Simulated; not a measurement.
**LiNbO$_{3}$: density, localisation and related maps**

```cif
data_structure
_symmetry_space_group_name_H-M 'P 1'
_symmetry_Int_Tables_number 1
_cell_length_a 5.2465
_cell_length_b 5.2465
_cell_length_c 14.4511
_cell_angle_alpha 90.000
_cell_angle_beta 90.000
_cell_angle_gamma 120.000
_cell_volume 344.49
loop_
_atom_site_label
_atom_site_type_symbol
_atom_site_fract_x
_atom_site_fract_y
_atom_site_fract_z
_atom_site_occupancy
Li1 Li 0.66667 0.33333 0.97620 1
Li2 Li 0.00000 0.00000 0.64286 1
Li3 Li 0.33333 0.66667 0.30953 1
Li4 Li 0.66667 0.33333 0.69047 1
Li5 Li 0.00000 0.00000 0.35714 1
Li6 Li 0.33333 0.66667 0.02380 1
Nb1 Nb 0.00000 0.00000 0.85570 1
Nb2 Nb 0.33333 0.66667 0.52237 1
Nb3 Nb 0.66667 0.33333 0.18904 1
Nb4 Nb 0.33333 0.66667 0.81096 1
Nb5 Nb 0.66667 0.33333 0.47763 1
Nb6 Nb 0.00000 0.00000 0.14430 1
O1 O 0.03092 0.31853 0.75607 1
O2 O 0.36426 0.98519 0.42273 1
O3 O 0.69759 0.65186 0.08940 1
O4 O 0.28760 0.96908 0.75607 1
O5 O 0.62094 0.63574 0.42273 1
O6 O 0.95427 0.30241 0.08940 1
O7 O 0.68147 0.71240 0.75607 1
O8 O 0.01481 0.37906 0.42273 1
O9 O 0.34814 0.04573 0.08940 1
O10 O 0.30241 0.34814 0.91060 1
O11 O 0.63574 0.01481 0.57727 1
O12 O 0.96908 0.68147 0.24393 1
O13 O 0.04573 0.69759 0.91060 1
O14 O 0.37906 0.36426 0.57727 1
O15 O 0.71240 0.03092 0.24393 1
O16 O 0.65186 0.95427 0.91060 1
O17 O 0.98519 0.62094 0.57727 1
O18 O 0.31853 0.28760 0.24393 1
```

Space group R-3.

The calculation used DFT, PBE, plane-wave PAW, default files, scalar-relativistic, frozen cores.

The density is the valence pseudo-density of a PAW calculation; it isn't the true density close to the nuclei.

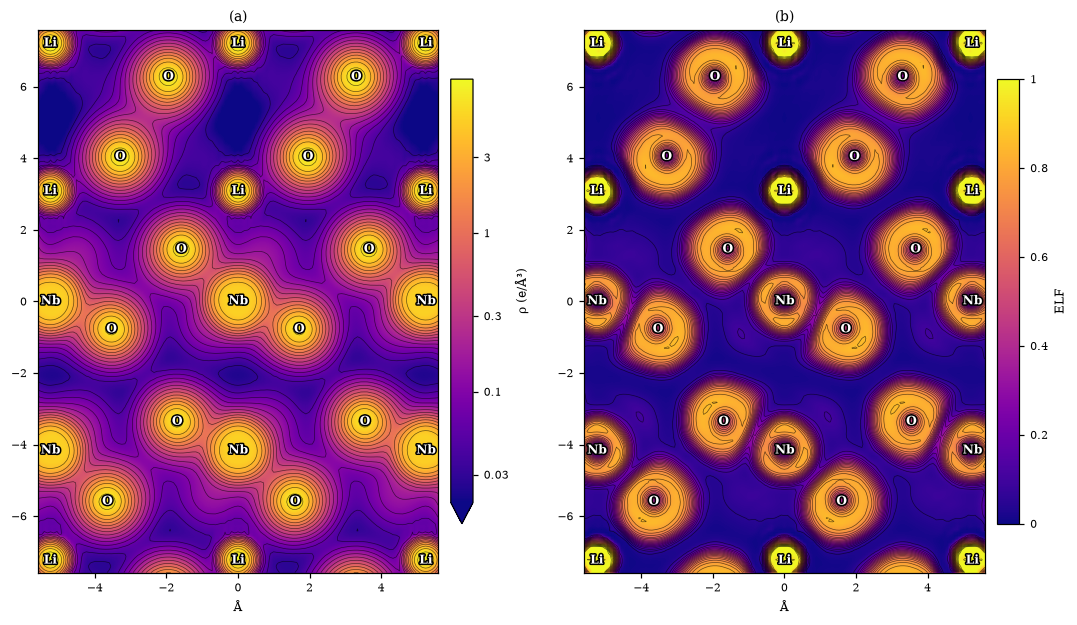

Figure 1. (a) valence charge density (pseudo); (b) ELF on the (100) plane of the conventional cell.

Interpret the plot.

The section cuts through Li, Nb and O sites.
Nb–O (1.89 Å): the density is about 1.2 e/Å³ at the midpoint; the ELF peaks at about 0.80 in the valence shell of O, 0.6 Å from its nucleus, and drops to about 0.30 between the two atoms: no shared electron pair shows on this line.
Li–O (2.17 Å): ρ at the midpoint is about 0.21 e/Å³; the ELF peaks at about 0.85 in the valence shell of O, 0.7 Å from its nucleus, and falls to about 0 next to Li (a largely ionic contact).
Nb–O (2.15 Å): ρ is about 0.6 e/Å³ halfway; the ELF peaks at about 0.80 in the valence shell of O, 0.6 Å from its nucleus, and drops to about 0.20 between the two atoms; no localised pair shows between them.
Li–O (2.29 Å): the density is about 0.16 e/Å³ at the midpoint; the ELF peaks at about 0.85 in the valence shell of O, 0.6 Å from its nucleus, and falls to about 0 next to Li: an ionic contact with no shared pair.
Between the atoms the lowest density in this plane is 0.01 e/Å³.
The features right at Li and Nb lie inside the PAW spheres, where the map follows smoothed inner orbitals and isn't to be read closely.

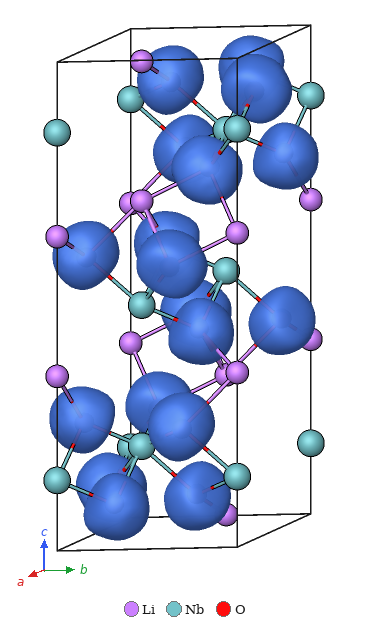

Figure 2. Isosurface of the electron localisation function at 0.6 (blue), seen slightly off an axis. Only the valence region is drawn (cores and ρ < 0.01 e/Å³ removed). Sticks mark near contacts.

What do the ELF domains correspond to?

The surface consists of 18 regions wrapped around O (the valence shell of each), counted in one cell of 30 atoms. Regions shared between cells count once.

Does the calculation make it a metal, or give it a gap?

It is gapped, with a Kohn–Sham gap of 4.0 eV on the k-point mesh, an upper bound to the gap of this method.

The run behind this (10 atoms in its input) took 4.1 s of wall time on 4 threads of AMD EPYC 9R45 (Zen 5), with a peak memory of 0.67 GiB. Command: `dft run input.yaml --threads 4 --pin off --max-ram 8192MiB --backend cpu --events-out ev --progress --plain --runs-dir out`. The host was shared, and the program was a development build.
